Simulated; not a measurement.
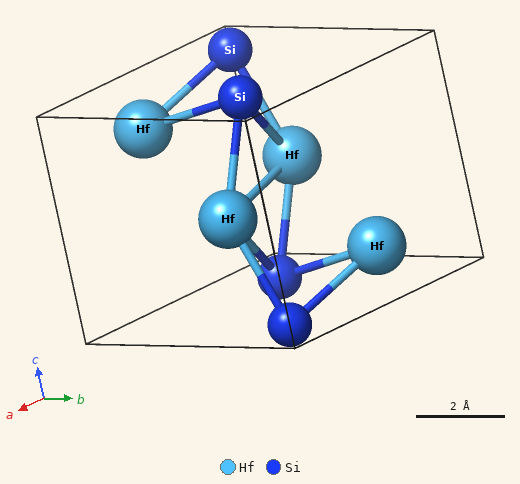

Fig. 1: The structure as given in the input (ball-and-stick view of the cell of the calculation, seen at an oblique angle). An atom can appear more than once, as a periodic image.

## Hf$_{2}$Si: geometry relaxation (part 1 of 2)

System: Hf$_{2}$Si (I4/mcm, 6 atoms in the cell).
Method: DFT r2SCAN, scalar-relativistic, plane waves, PAW, no spin polarisation.

The structure derives from a Materials Project entry. It belongs to a series of runs on one base structure; here: dispersion relaxed: r2SCAN, none.

What the program printed
```
Engine: dft, x86_64-unknown-linux-gnu
Pseudopotentials: kind: paw
Pseudopotential: Hf, paw, valence charge 26, recommended cutoff 500 eV (meta_gga), Hf.paw
Pseudopotential: Si, paw, valence charge 4, recommended cutoff 500 eV (meta_gga), Si.paw
Functional definition: r2SCAN
  parameter k0 = 0.174
  parameter k1 = 0.065
  parameter a1 = 4.9479
  exchange = r2scan_x(k0 = k0, k1 = k1, a1 = a1)
  correlation = r2scan_c
Crystal: 6 atoms, lattice volume = 110.833 Å³
Basis set: ecut = 500 eV, 2829 PW (Γ), exchange–correlation on 160×160×160 points (64 copies of the dense FFT grid, shifted against one another)
Bands: 68, of which v1, the nominal top of the filled ones, is band 56 counted from 1 (55 counted from 0)
Symmetry: 16 space group operations
Space group: I4/mcm (ITA 140), of the structure as read, at distance tolerance 4.8e-5 Å
k-points: 102 of 1000
Non-local potential: Hf, projectors of the file, l = 0: 3, l = 1: 2, l = 2: 2, l = 3: 3
Non-local potential: Si, projectors of the file, l = 0: 2, l = 1: 2, l = 2: 2
PAW form: soft (Blöchl's): semilocal exchange-correlation on the pseudo side does not see the compensation charge
PAW frozen core: Hf, regenerated for the run's functional (the file was generated under x = pbe(κ = 0.804, μ = 0.2195149727645171), c = pbe(β = 0.06672455060314922))
PAW frozen core: Si, regenerated for the run's functional (the file was generated under x = pbe(κ = 0.804, μ = 0.2195149727645171), c = pbe(β = 0.06672455060314922))
PAW one-centre angular grid: Hf, 974 points (default); XC on 160 Gauss nodes
PAW one-centre angular grid: Si, 302 points (default); XC on 160 Gauss nodes
Initial density: superposition of atomic densities (neutral atoms: chi_scale 0, normalization atom), corrected by the library's trained network
Initial wavefunctions: pseudopotential atomic-orbital guess
Functional: x = r2scan, c = r2scan; τ floored in thin density (d = 2e-4 eV/Å³)
SCF iter   1: F=—  HF=-64215.070833 eV  |F-HF|=—  |Δ(HF+E_count)|=         —  Δρ=8.43e-3  dr2=4.53e-2  dr2_τ=1.08e-1  ethr=1.77e-3  ⟨swp⟩=5.1  Hψ=22920  notcnv=0  defer=26
preconditioner: auto → Kerker (q_TF=auto, 2.733 Å⁻¹)  [metal: Δε(μ)=0.004 eV  Ē_g=17.854 eV  σ=0.100 eV  W_gap=0.02  n_scr=38 (ndim 8)  ℏωp=36.0 eV  f_vac=0.000  D(μ)=2.11/eV (n_scr^D=12)]
SCF iter   2: F=—  HF=-64215.127330 eV  |F-HF|=—  |Δ(HF+E_count)|=   5.65e-2  Δρ=3.89e-3  dr2=1.79e-2  dr2_τ=3.24e-3  ethr=4.05e-5  ⟨swp⟩=2.0  Hψ=14426  notcnv=0  defer=568
SCF iter   3: F=—  HF=-64215.124869 eV  |F-HF|=—  |Δ(HF+E_count)|=   2.46e-3  Δρ=3.14e-3  dr2=1.02e-2  dr2_τ=4.70e-4  ethr=1.60e-5  ⟨swp⟩=2.0  Hψ=9242  notcnv=0  defer=568
SCF iter   4: F=—  HF=-64215.126171 eV  |F-HF|=—  |Δ(HF+E_count)|=   1.30e-3  Δρ=4.44e-4  dr2=1.30e-4  dr2_τ=2.94e-5  ethr=9.09e-6  ⟨swp⟩=2.2  Hψ=11308  notcnv=0  defer=568
SCF iter   5: F=—  HF=-64215.126175 eV  |F-HF|=—  |Δ(HF+E_count)|=   3.64e-6  Δρ=1.38e-4  dr2=2.68e-5  dr2_τ=1.78e-6  ethr=1.16e-7  ⟨swp⟩=2.0  Hψ=12078  notcnv=0  defer=568
SCF iter   6: F=—  HF=-64215.126180 eV  |F-HF|=—  |Δ(HF+E_count)|=   5.44e-6  Δρ=4.24e-5  dr2=1.89e-6  dr2_τ=1.54e-7  ethr=2.39e-8  ⟨swp⟩=2.0  Hψ=11688  notcnv=0  defer=568
SCF iter   7: F=—  HF=-64215.126181 eV  |F-HF|=—  |Δ(HF+E_count)|=   1.69e-7  Δρ=1.22e-5  dr2=2.27e-7  dr2_τ=7.20e-9  ethr=1.69e-9  ⟨swp⟩=2.0  Hψ=12076  notcnv=0  defer=568
SCF iter   8: F=-64215.126181 eV  HF=-64215.126181 eV  |F-HF|=8.79e-9  |Δ(HF+E_count)|=   4.71e-8  Δρ=2.54e-6  dr2=6.23e-9  dr2_τ=7.85e-10  ethr=8.93e-11  ⟨swp⟩=9.1  Hψ=30032  notcnv=0
SCF 1 converged in 8 iterations: F = -64215.126181 eV  dr2 = 6.23e-9
  greatest PAW one-centre occupation: 0.998 electrons in one spin orbital (limit 2), on the Hf atom at site 3 (counted from 0), in its partial waves of l = 3
relax step   1: F+E_penalty+E_count = -64215.12618060 eV  Δ(F+E_penalty+E_count) = +0.000e0 eV  max|allowed force component| = 8.710e-3 eV/Å  Δτ_max = 0.0000 Å  P = +0.450 GPa  Ω = 110.833 Å³  (8 SCF iters, dr2 threshold 1.00e-7 eV, accepted)
Crystal: 6 atoms, lattice volume = 111.894 Å³
Basis set: ecut = 500 eV, 2845 PW (Γ), exchange–correlation on 160×160×160 points (64 copies of the dense FFT grid, shifted against one another)
Initial density: handed on by an earlier stage of this run
Initial wavefunctions: those handed on with the density
iter 1 solved again at ethr=1.08e-6 eV; its pass at ethr=3.10e-3 eV (dr2=1.21e-3 eV) is discarded
SCF iter   1: F=—  HF=-64215.106276 eV  |F-HF|=—  |Δ(HF+E_count)|=         —  Δρ=8.13e-4  dr2=1.14e-3  dr2_τ=2.12e-2  ethr=1.08e-6  ⟨swp⟩=2.0  Hψ=30137  notcnv=0
preconditioner: auto → Kerker (q_TF=auto, 2.729 Å⁻¹)  [metal: Δε(μ)=0.010 eV  Ē_g=17.645 eV  σ=0.100 eV  W_gap=0.06  n_scr=38 (ndim 8)  ℏωp=35.8 eV  f_vac=0.000  D(μ)=2.14/eV (n_scr^D=12)]
SCF iter   2: F=—  HF=-64215.123100 eV  |F-HF|=—  |Δ(HF+E_count)|=   1.68e-2  Δρ=3.93e-4  dr2=1.67e-4  dr2_τ=1.47e-5  ethr=1.02e-6  ⟨swp⟩=2.0  Hψ=12670  notcnv=0
SCF iter   3: F=—  HF=-64215.123108 eV  |F-HF|=—  |Δ(HF+E_count)|=   8.01e-6  Δρ=1.73e-4  dr2=4.51e-5  dr2_τ=1.79e-6  ethr=1.49e-7  ⟨swp⟩=2.0  Hψ=7935  notcnv=0
SCF iter   4: F=—  HF=-64215.123108 eV  |F-HF|=—  |Δ(HF+E_count)|=   4.28e-7  Δρ=3.33e-5  dr2=1.30e-6  dr2_τ=1.65e-7  ethr=4.03e-8  ⟨swp⟩=2.0  Hψ=8134  notcnv=0
SCF iter   5: F=—  HF=-64215.123109 eV  |F-HF|=—  |Δ(HF+E_count)|=   5.91e-7  Δρ=8.24e-6  dr2=8.62e-8  dr2_τ=1.07e-8  ethr=5.36e-10  ⟨swp⟩=6.9  Hψ=31743  notcnv=0
SCF iter   6: F=-64215.123109 eV  HF=-64215.123109 eV  |F-HF|=2.81e-7  |Δ(HF+E_count)|=   1.18e-7  Δρ=1.09e-5  dr2=9.89e-8  dr2_τ=3.74e-9  ethr=7.69e-11  ⟨swp⟩=4.4  Hψ=24147  notcnv=0
SCF 2 converged in 6 iterations: F = -64215.123109 eV  dr2 = 9.89e-8
relax step   2: F+E_penalty+E_count = -64215.12310860 eV  Δ(F+E_penalty+E_count) = +3.072e-3 eV  max|allowed force component| = 7.308e-2 eV/Å  Δτ_max = 0.0066 Å  P = -0.916 GPa  Ω = 111.894 Å³  energy of the carried Pulay correction = -8.976e-5 eV  (6 SCF iters, dr2 threshold 6.00e-7 eV, rejected (line search))
Crystal: 6 atoms, lattice volume = 111.178 Å³
iter 1 solved again at ethr=7.46e-7 eV; its pass at ethr=3.10e-3 eV (dr2=8.36e-4 eV) is discarded
SCF iter   1: F=—  HF=-64215.115500 eV  |F-HF|=—  |Δ(HF+E_count)|=         —  Δρ=6.62e-4  dr2=7.91e-4  dr2_τ=1.49e-2  ethr=7.46e-7  ⟨swp⟩=2.0  Hψ=30007  notcnv=0
preconditioner: auto → Kerker (q_TF=auto, 2.732 Å⁻¹)  [metal: Δε(μ)=0.003 eV  Ē_g=17.637 eV  σ=0.100 eV  W_gap=0.02  n_scr=38 (ndim 8)  ℏωp=35.9 eV  f_vac=0.000  D(μ)=2.07/eV (n_scr^D=12)]
SCF iter   2: F=—  HF=-64215.126689 eV  |F-HF|=—  |Δ(HF+E_count)|=   1.12e-2  Δρ=3.41e-4  dr2=1.52e-4  dr2_τ=8.58e-6  ethr=7.06e-7  ⟨swp⟩=2.0  Hψ=12669  notcnv=0
SCF iter   3: F=—  HF=-64215.126681 eV  |F-HF|=—  |Δ(HF+E_count)|=   7.67e-6  Δρ=1.36e-4  dr2=3.57e-5  dr2_τ=1.22e-6  ethr=1.36e-7  ⟨swp⟩=2.0  Hψ=7953  notcnv=0
SCF iter   4: F=—  HF=-64215.126682 eV  |F-HF|=—  |Δ(HF+E_count)|=   1.09e-6  Δρ=4.01e-5  dr2=2.08e-6  dr2_τ=3.25e-7  ethr=3.18e-8  ⟨swp⟩=3.0  Hψ=12315  notcnv=0
SCF iter   5: F=—  HF=-64215.126682 eV  |F-HF|=—  |Δ(HF+E_count)|=   5.67e-7  Δρ=2.53e-5  dr2=5.00e-7  dr2_τ=4.83e-8  ethr=1.86e-9  ⟨swp⟩=2.0  Hψ=12231  notcnv=0
SCF iter   6: F=—  HF=-64215.126682 eV  |F-HF|=—  |Δ(HF+E_count)|=   1.30e-7  Δρ=6.56e-6  dr2=5.09e-8  dr2_τ=3.20e-9  ethr=4.47e-10  ⟨swp⟩=2.0  Hψ=12648  notcnv=0
SCF iter   7: F=—  HF=-64215.126682 eV  |F-HF|=—  |Δ(HF+E_count)|=   3.17e-9  Δρ=2.42e-6  dr2=9.16e-9  dr2_τ=4.88e-10  ethr=4.55e-11  ⟨swp⟩=2.0  Hψ=11117  notcnv=0
SCF iter   8: F=—  HF=-64215.126682 eV  |F-HF|=—  |Δ(HF+E_count)|=  9.60e-10  Δρ=1.19e-6  dr2=1.92e-9  dr2_τ=9.19e-11  ethr=8.18e-12  ⟨swp⟩=2.0  Hψ=12592  notcnv=0
SCF iter   9: F=—  HF=-64215.126682 eV  |F-HF|=—  |Δ(HF+E_count)|=  7.28e-12  Δρ=5.67e-7  dr2=4.73e-10  dr2_τ=1.87e-11  ethr=1.71e-12  ⟨swp⟩=3.0  Hψ=12000  notcnv=0
SCF iter  10: F=-64215.126682 eV  HF=-64215.126682 eV  |F-HF|=7.28e-12  |Δ(HF+E_count)|=  8.00e-11  Δρ=9.50e-8  dr2=9.76e-12  dr2_τ=1.33e-12  ethr=1.00e-12  ⟨swp⟩=4.0  Hψ=26583  notcnv=0
SCF 3 converged in 10 iterations: F = -64215.126682 eV  dr2 = 9.76e-12
relax step   3: F+E_penalty+E_count = -64215.12668171 eV  Δ(F+E_penalty+E_count) = -5.011e-4 eV  max|allowed force component| = 8.195e-4 eV/Å  Δτ_max = 0.0006 Å  P = -0.006 GPa  Ω = 111.178 Å³  energy of the carried Pulay correction = -2.924e-5 eV  (10 SCF iters, accepted)
Initial wavefunctions: pseudopotential atomic-orbital guess (no wavefunctions were taken with the density)
iter 1 solved again at ethr=1.12e-7 eV; its pass at ethr=3.10e-3 eV (dr2=1.25e-4 eV) is discarded
SCF iter   1: F=—  HF=-64215.126715 eV  |F-HF|=—  |Δ(HF+E_count)|=         —  Δρ=2.54e-6  dr2=7.46e-10  dr2_τ=7.47e-9  ethr=1.12e-7  ⟨swp⟩=3.0  Hψ=42567  notcnv=0
eigensolver tolerance schedule: the retry pair's looser diagonalisation over-reported the residual by 167613.24 of it (diagonalisation noise at an unbounded share of the residual, at the tolerance the schedule requests for it); recorded, not acted on — ethr = c·dr2/N_el stays at c = 1.0e-1
preconditioner: auto → Kerker (q_TF=auto, 2.732 Å⁻¹)  [metal: Δε(μ)=0.005 eV  Ē_g=17.642 eV  σ=0.100 eV  W_gap=0.03  n_scr=38 (ndim 8)  ℏωp=35.9 eV  f_vac=0.000  D(μ)=2.07/eV (n_scr^D=12)]
SCF iter   2: F=—  HF=-64215.126711 eV  |F-HF|=—  |Δ(HF+E_count)|=   4.15e-6  Δρ=1.28e-6  dr2=1.75e-10  dr2_τ=3.53e-10  ethr=1.00e-12  ⟨swp⟩=3.3  Hψ=18217  notcnv=0
SCF iter   3: F=-64215.126711 eV  HF=-64215.126711 eV  |F-HF|=1.46e-11  |Δ(HF+E_count)|=   1.47e-9  Δρ=2.31e-7  dr2=7.68e-12  dr2_τ=1.30e-11  ethr=1.00e-12  ⟨swp⟩=7.2  Hψ=28489  notcnv=0
SCF 4 converged in 3 iterations: F = -64215.126711 eV  dr2 = 7.68e-12
relax step   4: F+E_penalty+E_count = -64215.12671074 eV  Δ(F+E_penalty+E_count) = -2.903e-5 eV  max|allowed force component| = 8.229e-4 eV/Å  Δτ_max = 0.0000 Å  P = -0.005 GPa  Ω = 111.178 Å³  stress off target by 1.28e-2 GPa  SCF on the basis re-selected at this cell (its energy is not comparable with the rows above)  (3 SCF iters)
```

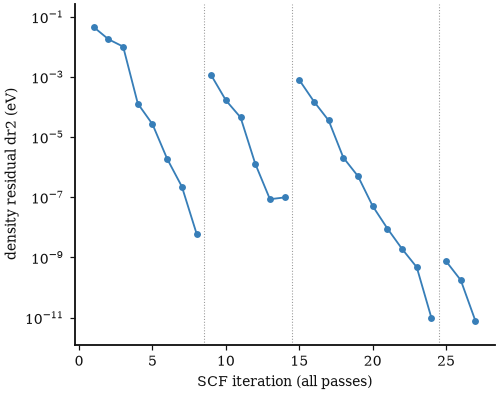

Fig. 2: Convergence of the self-consistent field: density residual dr2 against the SCF iteration. The dotted lines part the SCF passes of the relaxation: geometry steps, rejected trials and re-solves on a re-selected basis. The passes take 8, 6, 10 and 3 iterations.

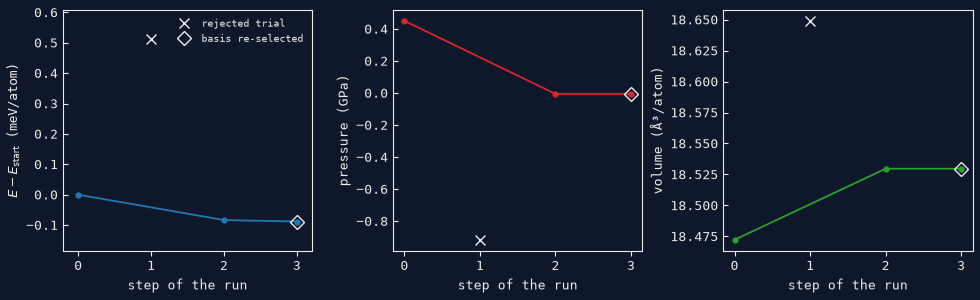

Fig. 3: Progress of the relaxation, step by step (the first geometry is step 0 here and step 1 in the log). Over 2 geometry steps the energy falls by 0.1 meV per atom. Largest force component: 0.0087 eV/Å at the start, 0.00082 eV/Å at the end. The pressure goes from 0.45 to −0.01 GPa. The line search rejected the trial step at point 1 (counted from 0) and went back. No atom moves by more than 0.005 Å relative to the cell. A last SCF at the same geometry on a re-selected plane-wave basis shifts the energy by next to nothing (0.0 meV per atom).

```
basis re-selected at this cell: Δ(F+E_penalty+E_count) = -2.903e-5 eV, ΔP = +0.000 GPa vs the last step (what re-selecting the basis moved, of the pressure what is left beyond the Pulay correction that the steps carried, after the strain that the cell walked since its last selection, with what the two solves' SCF thresholds leave and, on support functions, any second-order correction that the steps lacked; it is no measure of the basis error at this ecutwfc). This SCF's stress stands 1.28e-2 GPa from its target on what of the cell is left free (relax.cell.stress_tol is 5.00e-2 GPa) and its largest allowed force component is 8.23e-4 eV/Å (relax.f_tol is 1.00e-2 eV/Å): within both
SCF converged after 3 iterations
Free energy (F): -64215.126711 eV
Harris-Foulkes:  -64215.126711 eV  (|F-HF|=1.46e-11)
Internal energy: -64215.116380 eV  (E = F + TS)
E sigma→0 (E₀):  -64215.121546 eV
Entropy (-TS):   -0.010330 eV (-1.722 meV/atom)
Fermi energy:    18.257756 eV
```

The r2SCAN cell relaxation behind this (6 atoms in its input) needed 3.8 min of wall time on one thread of Intel Xeon Platinum 8488C (Sapphire Rapids), with a peak memory of 1.2 GiB. Launch command: `dft run input.yaml --threads 1 --pin off --max-ram 2560MiB --backend cpu --events-out ev --progress --plain --runs-dir out`. The host was shared with other jobs. The program was a development build.
